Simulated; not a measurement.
# Run report: Hf (charge −0.2), single-point calculation

The run: single-point calculation of Hf (P6/mmm, 3 atoms in the cell, total charge −0.2). Method and program: DFT PBE, scalar-relativistic, plane waves, PAW, no spin polarisation.

The structure derives from a Materials Project entry. Figures and captions count atoms from 1; the log counts them from 0 in places.

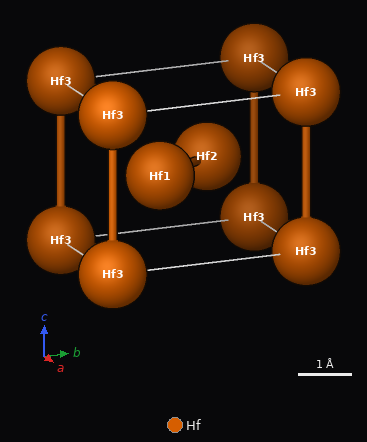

Fig. 1: The structure as given in the input (ball-and-stick view of the cell of the calculation, seen slightly off an axis; atoms are numbered from 1 in the order of the input).

**Results in brief**

| quantity | value |
| --- | --- |
| outcome | converged |
| space group (tolerance 0.01 Å) | P6/mmm (191) |
| electrons treated | 78.200 |
| free energy | −47159.9147 eV |
| Fermi energy | 20.210 eV |
| gap on the k-point mesh | none (metallic) |
| pressure | −0.84 GPa |
| largest force (length of the vector) | under 0.001 eV/Å |
| hardware | 1 thread of Intel Xeon (Granite Rapids), 128 GiB of memory available, shared host |
| wall time | 15 s |
| peak memory | 0.53 GiB |

Spin–orbit coupling is left out, which matters for Hf.

**Input file**
```yaml
crystal:
  lattice:
    - [4.962329544, 0.0, 0.0]
    - [-2.481164772, 4.297503447, 0.0]
    - [0.0, 0.0, 3.08623225]
  atoms:
    - { symbol: Hf, position: [0.66666667, 0.33333333, 0.5] }
    - { symbol: Hf, position: [0.33333333, 0.66666667, 0.5] }
    - { symbol: Hf, position: [0.0, 0.0, 0.0] }
total_charge: -0.2
basis:
  ecutwfc: 420
  fft_grid_basis: typed
kpoints:
  mp_grid: { grid: [9, 9, 12] }
hamiltonian:
  xc: pbe
scf:
  occupations: { method: gaussian, width: 0.05 }
output:
  forces: true
  stress: true
  eigenvalues: true
  bader: true
  write_density: true
  volumetric_format: npy
```

Launch command:
```bash
dft run input.yaml --threads 1 --pin off --max-ram 2560MiB --backend cpu --events-out ev --progress --plain --runs-dir out
```

**What the program printed**
```
Engine: dft, x86_64-unknown-linux-gnu
Pseudopotentials: kind: paw
Pseudopotential: Hf, paw, valence charge 26, recommended cutoff 420 eV (normal), Hf.paw
Functional definition: PBE
  parameter kappa = 0.804
  parameter beta = 0.06672455060314922
  exchange = pbe_x(kappa = kappa, mu = beta*pi^2/3)
  correlation = pbe_c(beta = beta)
Crystal: 3 atoms, lattice volume = 65.816 Å³
Basis set: ecut = 420 eV, 1301 PW (Γ), exchange–correlation on 72×72×48 points (8 copies of the dense FFT grid, shifted against one another)
Bands: 47, of which v1, the nominal top of the filled ones, is band 39 counted from 1 (38 counted from 0)
Symmetry: 24 space group operations
Space group: P6/mmm (ITA 191), of the structure as read, at distance tolerance 4.0e-5 Å
k-points: 84 of 972
Non-local potential: Hf, projectors of the file, l = 0: 3, l = 1: 2, l = 2: 2, l = 3: 3
PAW form: soft (Blöchl's): semilocal exchange-correlation on the pseudo side does not see the compensation charge
PAW one-centre angular grid: Hf, 590 points (default); XC on 64 Gauss nodes
Initial density: superposition of atomic densities (neutral atoms scaled as one to the charged cell's electrons: chi_scale 0, normalization atom), corrected by the library's trained network
Initial wavefunctions: pseudopotential atomic-orbital guess
Functional: x = pbe(κ = 0.804, μ = 0.2195149727645171), c = pbe(β = 0.06672455060314922)
SCF iter   1: F=—  HF=-47160.034182 eV  |F-HF|=—  |Δ(HF+E_count)|=         —  Δρ=1.94e-2  dr2=3.63e-1  ethr=1.77e-3  ⟨swp⟩=5.1  Hψ=11804  notcnv=0  defer=2
preconditioner: auto → Kerker (q_TF=auto, 2.808 Å⁻¹)  [metal: Δε(μ)=0.011 eV  Ē_g=16.878 eV  σ=0.050 eV  W_gap=0.12  n_scr=26 (ndim 8)  ℏωp=38.9 eV  f_vac=0.000  D(μ)=3.63/eV (n_scr^D=32)]
SCF iter   2: F=—  HF=-47159.947657 eV  |F-HF|=—  |Δ(HF+E_count)|=   8.65e-2  Δρ=9.12e-3  dr2=7.54e-2  ethr=4.65e-4  ⟨swp⟩=2.3  Hψ=7401  notcnv=0  defer=209
SCF iter   3: F=—  HF=-47159.920239 eV  |F-HF|=—  |Δ(HF+E_count)|=   2.74e-2  Δρ=3.58e-3  dr2=1.15e-2  ethr=9.64e-5  ⟨swp⟩=2.0  Hψ=7172  notcnv=0  defer=209
SCF iter   4: F=—  HF=-47159.913914 eV  |F-HF|=—  |Δ(HF+E_count)|=   6.33e-3  Δρ=1.73e-3  dr2=2.03e-3  ethr=1.46e-5  ⟨swp⟩=2.0  Hψ=7208  notcnv=0  defer=209
SCF iter   5: F=—  HF=-47159.914814 eV  |F-HF|=—  |Δ(HF+E_count)|=   9.00e-4  Δρ=5.20e-4  dr2=3.38e-4  ethr=2.59e-6  ⟨swp⟩=2.0  Hψ=7030  notcnv=0  defer=209
SCF iter   6: F=—  HF=-47159.914754 eV  |F-HF|=—  |Δ(HF+E_count)|=   6.01e-5  Δρ=2.04e-4  dr2=4.22e-5  ethr=4.32e-7  ⟨swp⟩=2.0  Hψ=6547  notcnv=0  defer=209
SCF iter   7: F=—  HF=-47159.914699 eV  |F-HF|=—  |Δ(HF+E_count)|=   5.48e-5  Δρ=1.06e-4  dr2=5.07e-6  ethr=5.40e-8  ⟨swp⟩=2.1  Hψ=7103  notcnv=0  defer=209
SCF iter   8: F=—  HF=-47159.914695 eV  |F-HF|=—  |Δ(HF+E_count)|=   4.22e-6  Δρ=3.97e-5  dr2=1.20e-6  ethr=6.48e-9  ⟨swp⟩=2.0  Hψ=7032  notcnv=0  defer=209
SCF iter   9: F=-47159.914694 eV  HF=-47159.914694 eV  |F-HF|=2.39e-9  |Δ(HF+E_count)|=   1.42e-7  Δρ=5.18e-6  dr2=1.26e-8  ethr=1.28e-10  ⟨swp⟩=9.4  Hψ=19809  notcnv=0
SCF 1 converged in 9 iterations: F = -47159.914694 eV  dr2 = 1.26e-8
  greatest PAW one-centre occupation: 0.999 electrons in one spin orbital (limit 2), on the Hf atom at site 2 (counted from 0), in its partial waves of l = 0
```

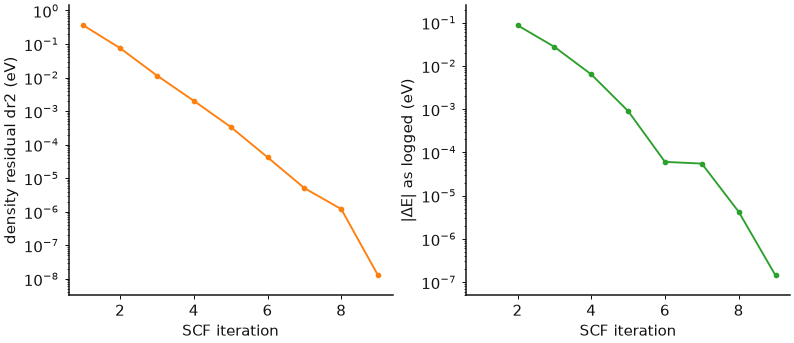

Fig. 2: Convergence of the self-consistent field: density residual dr2 and size of the energy change against the SCF iteration. The residual falls at every step.

```
SCF converged after 9 iterations
Free energy (F): -47159.914694 eV
Harris-Foulkes:  -47159.914694 eV  (|F-HF|=2.39e-9)
Internal energy: -47159.910860 eV  (E = F + TS)
E sigma→0 (E₀):  -47159.912777 eV
Entropy (-TS):   -0.003835 eV (-1.278 meV/atom)
Fermi energy:    20.209632 eV
--- Per-component energies (eV) ---
  E_band       = 144.965520
  E_kinetic    = 1279.629764
  E_local      = -15102.379911  (includes V_loc(G=0)·N_el)
  E_nonlocal   = -3732.514637
  E_hartree    = 7119.959275
  E_xc         = -903.611311
  E_vxc        = -802.942305  (∫ρ·V_xc dr)
  E_paw        = -20784.669652  (= ΣΔE_a)
  E_vpaw       = 4263.248454  (= ΣTr[D̂ρ^β])
  E_aug_tail   = -0.000004  (compensation charges beyond the density's cutoff)
  E_ewald      = -15036.324385
  E_smearing   = -0.003835  (= −TS)
  E_closure    = -0.000000  (closes the sum)
  E_deformation_potential = -5.557877  (in the stress; not in F)
  Σ components = -47159.914694   (vs F -47159.914694, Δ=0.00e0)
--- Forces (eV/Å), atoms counted from 1 ---
  atom   1  Hf     0.00000000    -0.00000000     0.00000000
  atom   2  Hf    -0.00000000     0.00000000     0.00000000
  atom   3  Hf    -0.00000000     0.00000000     0.00000000
  max |Σ_I F_I| component: 1.85e-17 eV/Å
--- Stress (GPa, compression-positive) ---
       -0.584834       0.000000       0.000000
       -0.000000      -0.584834       0.000000
        0.000000       0.000000      -1.343264
  P = ⅓ Tr σ = -0.8376 GPa (-8.376 kbar)
--- Band table (eV; the first three rows and the last of 84) ---
  k-point 0: bands = ["-41.7580", "-41.4739", "-41.3685", "-10.5242", "-10.5242", "-10.4994", "-10.4994", "-10.1168", "-9.8801", "-9.7816", "-9.7262", "-9.7262", "8.2655", "8.2689", "8.3088", "8.3088", "8.3171", "8.3171", "8.3549", "8.5649", "8.5765", "8.5765", "8.5789", "8.6123", "8.6123", "8.6148", "8.6148", "8.6215", "8.6266", "8.6266", "8.6616", "8.6748", "8.6751", "12.8633", "17.5913", "19.4655", "19.4655", "19.4951", "19.4972", "19.4972", "21.2437", "22.2724", "22.2724", "23.0116", "23.0116", "23.0574", "23.0574"]
  k-point 1: bands = ["-41.7560", "-41.4722", "-41.3666", "-10.5160", "-10.5160", "-10.4947", "-10.4947", "-10.1512", "-9.9226", "-9.8171", "-9.7274", "-9.7274", "8.2658", "8.2692", "8.3112", "8.3112", "8.3164", "8.3164", "8.3507", "8.5652", "8.5789", "8.5790", "8.5790", "8.6115", "8.6115", "8.6167", "8.6167", "8.6172", "8.6261", "8.6261", "8.6573", "8.6748", "8.6751", "13.0326", "17.7822", "19.3151", "19.3151", "19.4062", "19.4062", "19.7787", "21.4294", "22.1612", "22.1612", "22.9040", "22.9040", "23.2861", "23.2861"]
  k-point 2: bands = ["-41.7503", "-41.4674", "-41.3615", "-10.4934", "-10.4934", "-10.4818", "-10.4818", "-10.2435", "-10.0380", "-9.9131", "-9.7310", "-9.7310", "8.2667", "8.2698", "8.3145", "8.3145", "8.3180", "8.3180", "8.3398", "8.5660", "8.5790", "8.5858", "8.5858", "8.6060", "8.6093", "8.6093", "8.6208", "8.6208", "8.6258", "8.6258", "8.6460", "8.6749", "8.6750", "13.5191", "18.2757", "18.9221", "18.9221", "19.1601", "19.1601", "20.6117", "21.9851", "22.0463", "22.0463", "22.6147", "22.6147", "23.7372", "23.7372"]
  k-point 83: bands = ["-41.7268", "-41.3944", "-41.3944", "-10.7753", "-10.5550", "-10.5550", "-10.3261", "-10.2372", "-10.2372", "-10.0965", "-10.0965", "-9.6548", "8.2674", "8.2693", "8.3031", "8.3031", "8.3032", "8.3469", "8.3469", "8.5763", "8.5763", "8.5810", "8.6059", "8.6059", "8.6124", "8.6175", "8.6175", "8.6227", "8.6227", "8.6367", "8.6512", "8.6512", "8.6531", "16.6925", "18.0920", "18.0920", "18.8881", "18.8881", "19.0287", "20.8680", "20.8680", "21.2913", "21.2913", "23.0941", "23.4118", "24.8493", "26.8963"]
--- Bader charges: 3 sites ---
  site symbol  charge [e]  shift [e]
     0     Hf     -0.3459     0.0000
     1     Hf     -0.3459     0.0000
     2     Hf      0.4919     0.0000
  estimated error of the sums over rays = 3.7e-4 e
```

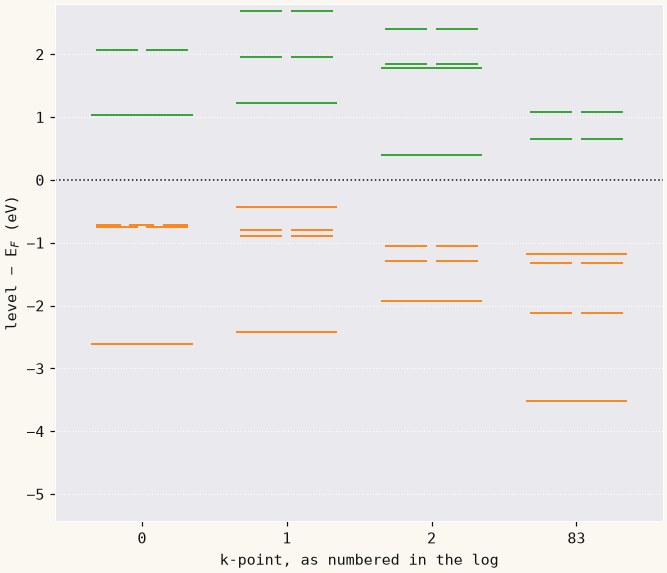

Fig. 3: Kohn–Sham levels near the Fermi level (dotted) at the few k-points that the log prints; levels within 0.02 eV of each other stand side by side. The system is metallic on the full mesh.
